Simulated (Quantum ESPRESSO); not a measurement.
**CsBr (Pm-3m): the LO frequency by hand**

Aim: work out the LO frequency and the static dielectric constant of CsBr (Pm-3m) from one linear-response run, then check them.

Program: Quantum ESPRESSO 7.5. Level of theory: DFT LDA, scalar-relativistic, plane waves, PseudoDojo norm-conserving pseudopotentials. Results are calculated unless marked as measured.

The database entry behind the starting cell differs from later determinations by our own check (0.1 to 0.3 % short, probably kX units), so it need not match the best structure at ambient conditions.

## 1. The relaxed structure

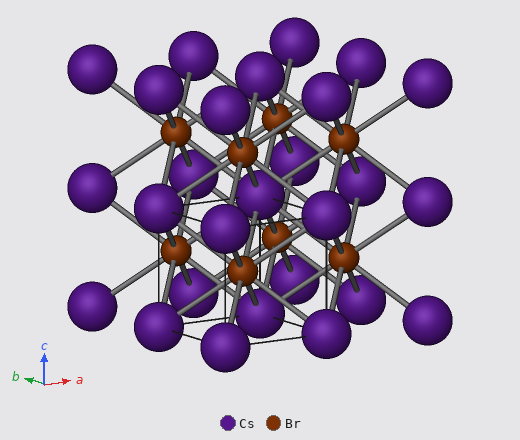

Start, viewed from a free direction; caesium purple, bromine brown. 2×2×2 cells are drawn. Some periodic images of atoms are drawn too.

As a file:

```cif
data_structure
_symmetry_space_group_name_H-M 'Pm-3m'
_symmetry_Int_Tables_number 221
_cell_length_a 4.1376
_cell_length_b 4.1376
_cell_length_c 4.1376
_cell_angle_alpha 90.000
_cell_angle_beta 90.000
_cell_angle_gamma 90.000
_cell_volume 70.84
loop_
_atom_site_label
_atom_site_type_symbol
_atom_site_symmetry_multiplicity
_atom_site_Wyckoff_symbol
_atom_site_fract_x
_atom_site_fract_y
_atom_site_fract_z
_atom_site_occupancy
Cs1 Cs 1 a 0.00000 0.00000 0.00000 1
Br1 Br 1 b 0.50000 0.50000 0.50000 1
```

This is the cell after its relaxation at this level of theory, not the database cell from which that began.

## 2. What the response run gave

A linear-response run on the relaxed cell, with the response to an electric field; only its zone-centre results are used. Cutoff 48 Ry, k mesh 6×6×6.

What it wrote:

```text
[banners, grids, parts of the stress and lines that vanish by symmetry left out]
Program PHONON v.7.5
     Reading xml data from directory:

[...]
Exchange-correlation= PW
                           (   1   4   0   0   0   0   0)
[...]
kinetic-energy cut-off    =      48.0000  Ry
     charge density cut-off    =     192.0000  Ry
     convergence threshold     =      1.0E-18
[...]
Exchange-correlation= PW
                           (   1   4   0   0   0   0   0)
[...]
q = (   0.0000000   0.0000000   0.0000000 )
     49 Sym.Ops. (with q -> -q+G )
     G cutoff =  297.3317  (  21559 G-vectors)     FFT grid: ( 36, 36, 36)
     number of k points=    20
[...]
Mode symmetry, O_h (m-3m)  point group:
[...]
Dielectric constant
[...]
End of electric fields calculation
          Dielectric constant in cartesian axis
          (       3.392103364       0.000000000       0.000000000 )
          (       0.000000000       3.392103364       0.000000000 )
          (       0.000000000       0.000000000       3.392103364 )
          Effective charges (d Force / dE) in cartesian axis without acoustic sum rule applied (asr)
           atom    1  Cs    Mean Z*:        1.33025
      Ex  (        1.33025        0.00000        0.00000 )
      Ey  (        0.00000        1.33025        0.00000 )
      Ez  (        0.00000        0.00000        1.33025 )
           atom    2  Br    Mean Z*:       -1.33474
      Ex  (       -1.33474        0.00000        0.00000 )
      Ey  (        0.00000       -1.33474        0.00000 )
      Ez  (        0.00000        0.00000       -1.33474 )
          Effective charges Sum: Mean:       -0.00449
[...]
Effective charges (d Force / dE) in cartesian axis with asr applied:
           atom    1  Cs    Mean Z*:        1.33250
[...]
atom    2  Br    Mean Z*:       -1.33250
[...]
Representation #   1 modes #   1   2   3
[...]
End of self-consistent calculation
     Convergence has been achieved
     Representation #   2 modes #   4   5   6
[...]
End of self-consistent calculation
     Convergence has been achieved
[...]
Dielectric constant in cartesian axis
          (       3.392103364       0.000000000       0.000000000 )
          (       0.000000000       3.392103364       0.000000000 )
          (       0.000000000       0.000000000       3.392103364 )
          Effective charges (d Force / dE) in cartesian axis without acoustic sum rule applied (asr)
           atom    1  Cs    Mean Z*:        1.33025
      Ex  (        1.33025        0.00000        0.00000 )
      Ey  (        0.00000        1.33025        0.00000 )
      Ez  (        0.00000        0.00000        1.33025 )
           atom    2  Br    Mean Z*:       -1.33474
      Ex  (       -1.33474        0.00000        0.00000 )
      Ey  (        0.00000       -1.33474        0.00000 )
      Ez  (        0.00000        0.00000       -1.33474 )
          Effective charges Sum: Mean:       -0.00449
[...]
Effective charges (d Force / dE) in cartesian axis with asr applied:
           atom    1  Cs    Mean Z*:        1.33250
[...]
atom    2  Br    Mean Z*:       -1.33250
[...]
q = (    0.000000000   0.000000000   0.000000000 )
[...]
freq (    1) =       0.013849 [THz] =       0.461944 [cm-1]
     freq (    2) =       0.013849 [THz] =       0.461944 [cm-1]
     freq (    3) =       0.013849 [THz] =       0.461944 [cm-1]
     freq (    4) =       2.449654 [THz] =      81.711666 [cm-1]
     freq (    5) =       2.449654 [THz] =      81.711666 [cm-1]
     freq (    6) =       2.449654 [THz] =      81.711666 [cm-1]
[...]
Mode symmetry, O_h (m-3m)  point group:
     freq (   1-   3) =          0.5  [cm-1]   --> T_1u G_15  G_4- I
     freq (   4-   6) =         81.7  [cm-1]   --> T_1u G_15  G_4- I

   JOB DONE.
```

| quantity | value |
| --- | --- |
| cell volume Ω (Å³) | 70.836 |
| mass of Cs (u) | 132.905 |
| mass of Br (u) | 79.904 |
| Born charge of Cs, raw (e) | 1.330 |
| Born charge of Br, raw (e) | -1.335 |
| ε∞ | 3.392 |
| ω(TO) after the sum rule (cm⁻¹) | 81.7 |

## 3. The calculation

The charges must sum to zero over the cell; taking off their mean, -0.002 e, leaves Z* = 1.332 e on Cs. In the polar mode Cs moves against Br, so the reduced mass is μ = 132.91 × 79.90 / 212.81 = 49.902 u.

A longitudinal wave builds up a field that adds to the restoring force: ω(LO)² = ω(TO)² + 4π Z*² / (μ Ω ε∞), in Hartree atomic units. With μ = 90966 electron masses and Ω = 478.02 bohr³ the second term is 1.5126e-07 Ha², or 7286 cm⁻² (1 Ha = 219474.6 cm⁻¹).

So ω(LO) = √(6677 + 7286) = 118.2 cm⁻¹, and by the Lyddane-Sachs-Teller relation ε₀ = ε∞ (ω(LO)/ω(TO))² = 7.09.

## 4. Check against the program

The analysis program adds the same non-analytic term to the full matrix, here for q along (1 0 0).

What it wrote:

```text
[banner, memory and clock lines left out]
Program DYNMAT v.7.5

     Reading Dynamical Matrix from file g.dyn
     ...Force constants read
     ...epsilon and Z* read

     Polarizability (A^3 units)
     multiply by 0.556369 for Clausius-Mossotti correction
        13.484134    0.000000    0.000000
         0.000000   13.484134    0.000000
         0.000000    0.000000   13.484134

     IR activities are in (D/A)^2/amu units

# mode   [cm-1]    [THz]      IR
    1     -0.00   -0.0000    0.0000
    2     -0.00   -0.0000    0.0000
    3      0.00    0.0000    0.0000
    4     81.71    2.4496    0.8209
    5     81.71    2.4496    0.8209
    6    118.17    3.5425    0.8209
```

ε₀ comes from the program's run without a direction of q.

| quantity | by hand | program |
| --- | --- | --- |
| ω(LO) (cm⁻¹) | 118.2 | 118.2 |
| ε₀ | 7.09 | 7.09 |

## 5. What came out

| Item | Value |
| --- | --- |
| TO mode | 81.71 cm⁻¹ |
| LO mode | 118.2 cm⁻¹ |
| static dielectric constant | 7.094 |

The LO mode of CsBr (Pm-3m) lies at 118 cm⁻¹, 36 cm⁻¹ above the TO mode; the formula meets the program within 0.1 cm⁻¹, as it must for a cubic crystal with one polar mode. ω(LO)² − ω(TO)² goes with Z*²/ε∞: an error of 5 % in ε∞ would move the LO mode by 1.5 cm⁻¹, and semilocal functionals tend to overestimate ε∞. These are harmonic values at zero temperature, at the volume of this functional, for the structure held cubic; stability elsewhere in the zone is no part of this calculation.

Measured cost of this study's runs, whether or not they are used above (LDA, CsBr, 2 atoms, k-mesh 6×6×6, cutoff 48 Ry), on shared hosts:

| program | run | hardware | runs | wall time |
| --- | --- | --- | --- | --- |
| Quantum ESPRESSO's pw.x | SCF | 4 MPI ranks of Intel Xeon 6975P-C (Granite Rapids) | 1 | 3.1 s |
| Quantum ESPRESSO's ph.x | phonons by linear response | 4 MPI ranks of Intel Xeon 6975P-C (Granite Rapids) | 1 | 23 s |
| Quantum ESPRESSO's dynmat.x | zone-centre modes, IR and Raman | 1 thread of Intel Xeon 6975P-C (Granite Rapids) | 2 | 0.64 to 0.66 s each |

Each time is that of one step. Some steps read the files of earlier runs, which need not all be listed here.

[Host names and launcher messages were left out of these logs when they were recorded.]

[Logs are printed without paths, hosts, clocks, repeated set-up lines and the standing remarks that a program may print on its own settings, such as how far it seeks lower states.]

[Hosts, paths, dates, database ids (printed as entryN), source tags and the programs' standing remarks are cut or masked in the printed files.]
